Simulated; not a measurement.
# Single-point calculation of C2H10InN

The run: single-point calculation of C2H10InN (In(NHMe2)H3). Method and program: RKS RPBE-d3bjatm/def2-SVP.

The geometry comes from this level: PBE-D4/def2-SVP. Figures and captions count atoms from 1; the log counts them from 0 in places.

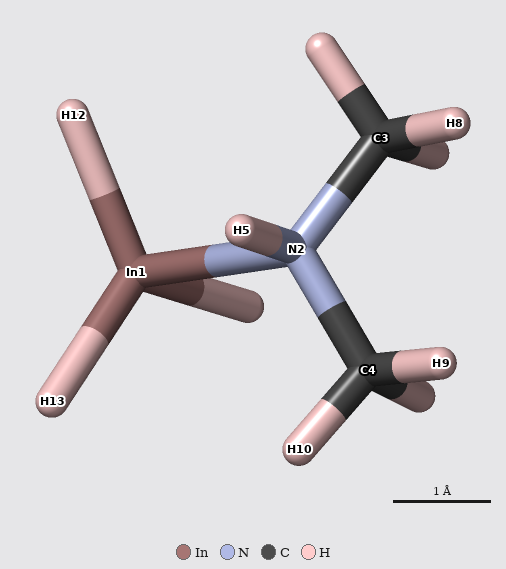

Figure 1. The structure as given in the input (stick view, seen at a tilt; atoms are numbered from 1 in the order of the input). Sticks mark near contacts. Bond lengths as drawn: C–H 1.11 Å, C–N 1.47 Å, H–In 1.76 Å, H–N 1.03 Å and In–N 2.42 Å.

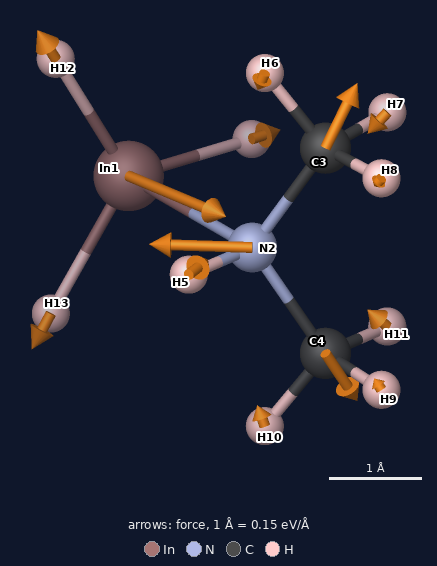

Figure 2. Forces on the atoms as orange arrows (ball-and-stick view, seen at a tilt; atoms are numbered from 1 in the order of the input). The largest act on In1 (0.23 eV/Å); N2 (0.17 eV/Å); C3, C4 (0.12 eV/Å). The geometry is not a stationary point of this energy.

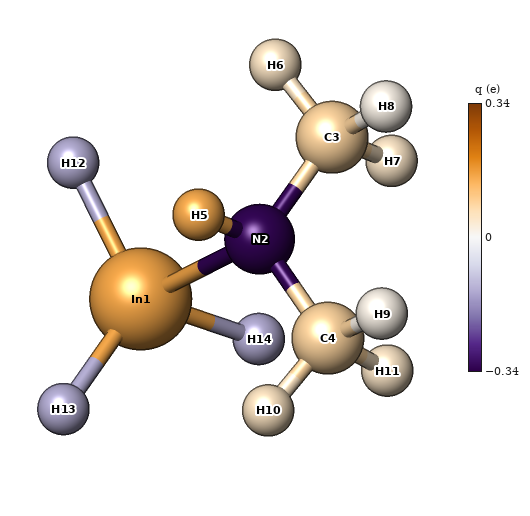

Figure 3. Mulliken charges, as the colour of each atom (ball-and-stick view, seen at a tilt; atoms are numbered from 1 in the order of the input; Mulliken charges depend strongly on the basis). By element: In +0.16, N −0.33, C +0.09 and H −0.13 to +0.15 e.

The input and output of the run follow.

### The input
```yaml
crystal:
  periodic: [false, false, false]
  atoms:
    - {symbol: In, position_ang: [0.162077, 0.309404, -2.057472]}
    - {symbol: N, position_ang: [0.169720, 0.309642, 0.358829]}
    - {symbol: C, position_ang: [0.956411, -0.814780, 0.884125]}
    - {symbol: C, position_ang: [-1.200407, 0.355149, 0.887921]}
    - {symbol: H, position_ang: [0.648048, 1.190960, 0.591005]}
    - {symbol: H, position_ang: [1.986166, -0.768530, 0.481275]}
    - {symbol: H, position_ang: [0.500423, -1.766470, 0.545456]}
    - {symbol: H, position_ang: [0.997602, -0.821207, 1.997417]}
    - {symbol: H, position_ang: [-1.225251, 0.384455, 2.001323]}
    - {symbol: H, position_ang: [-1.724117, 1.244426, 0.488136]}
    - {symbol: H, position_ang: [-1.750467, -0.545285, 0.548903]}
    - {symbol: H, position_ang: [1.907566, 0.313291, -2.257337]}
    - {symbol: H, position_ang: [-0.720660, 1.816844, -2.246004]}
    - {symbol: H, position_ang: [-0.707133, -1.207879, -2.223568]}
basis:
  gaussian: {orbitals: def2-SVP, final_grid: {core_spheres: 8, valence_spheres: 7, degree: 23}}
hamiltonian: {xc: {name: RPBE}, dispersion: d3bjatm}
accuracy: high
scf: {omitted_lower_state_checks: [starts]}
output: {forces: true}
```

Run as:
```bash
dft run in.yaml --threads 4 --pin off --events-out ev --progress --plain --max-ram 4787MiB
```

### The program's output
```
Functional definition: RPBE
  name "RPBE"
  cite "Hammer, Hansen & Nørskov, Phys. Rev. B 59, 7413 (1999) doi:10.1103/PhysRevB.59.7413"
  cite "Perdew, Burke & Ernzerhof, Phys. Rev. Lett. 77, 3865 (1996) doi:10.1103/PhysRevLett.77.3865"
  parameter kappa = 0.804
  parameter beta = 0.06672455060314922
  exchange = rpbe_x(kappa = kappa, mu = beta*pi^2/3)
  correlation = pbe_c(beta = beta)
these checks for a lower state are left out or cut short: starts
3086 factors; integrals over basis functions are off by at most 3.8e-9 eV
mean field evaluation 1: about -8891.1728 eV, gradient 5.6e1 eV
mean field evaluation 2: about -8876.6931 eV, gradient 9.4e1 eV
mean field evaluation 4: about -8899.2175 eV, gradient 5.9e0 eV
mean field evaluation 8: about -8899.2656 eV, gradient 9.3e-2 eV
mean field evaluation 16: about -8899.2656 eV, gradient 7.0e-6 eV
mean field -8899.26558451 eV, -327.0419780920 hartree, gradient 5.6e-8 eV, S^2 0.000000; 0 other end points of the search recorded, 0 dependent functions left out
the calculation of the forces begins
reference -8899.26558816 eV, -327.0419782261 hartree; 25, 25 occupied and 93, 93 virtual orbitals, 3086 factors
Total energy: -8900.68922409 eV, -327.0942958814 hartree
Atom 0 at     0.162077     0.309404    -2.057472 Å, force    -0.016789    -0.032194     0.231810 eV/Å
Atom 1 at     0.169720     0.309642     0.358829 Å, force     0.063199     0.117052    -0.107725 eV/Å
Atom 2 at     0.956411    -0.814780     0.884125 Å, force     0.057601    -0.105226    -0.001666 eV/Å
Atom 3 at    -1.200407     0.355149     0.887921 Å, force    -0.120016    -0.008483    -0.001063 eV/Å
Atom 4 at     0.648048     1.190960     0.591005 Å, force    -0.029037    -0.053971    -0.033650 eV/Å
Atom 5 at     1.986166    -0.768530     0.481275 Å, force    -0.027395     0.020512    -0.013781 eV/Å
Atom 6 at     0.500423    -1.766470     0.545456 Å, force    -0.015061     0.044821    -0.010360 eV/Å
Atom 7 at     0.997602    -0.821207     1.997417 Å, force    -0.012437     0.013612    -0.011630 eV/Å
Atom 8 at    -1.225251     0.384455     2.001323 Å, force     0.018656    -0.002751    -0.011855 eV/Å
Atom 9 at    -1.724117     1.244426     0.488136 Å, force     0.032463    -0.011310    -0.014171 eV/Å
Atom 10 at    -1.750467    -0.545285     0.548903 Å, force     0.045941     0.012475    -0.010329 eV/Å
Atom 11 at     1.907566     0.313291    -2.257337 Å, force     0.067023     0.001673    -0.004756 eV/Å
Atom 12 at    -0.720660     1.816844    -2.246004 Å, force    -0.033851     0.058241    -0.004345 eV/Å
Atom 13 at    -0.707133    -1.207879    -2.223568 Å, force    -0.030298    -0.054450    -0.006480 eV/Å
Dipole moment:     0.000601    -0.004729     0.961401 e Å
Checks for a lower state left out: starts
```

### Key numbers

| quantity | value |
| --- | --- |
| outcome | converged |
| total energy | −8900.6892 eV |
| mean-field energy | −8899.2656 eV |
| dispersion energy | −1.4236 eV |
| SCF solution under orbital rotations | stable |
| largest force (length of the vector) | 0.235 eV/Å |
| dipole moment | 4.62 D |
| hardware | 4 threads of Arm Neoverse V1, 23 GiB of memory available, shared host |
| wall time | 4 s (CPU time 14 s) |
| peak memory | 0.38 GiB |
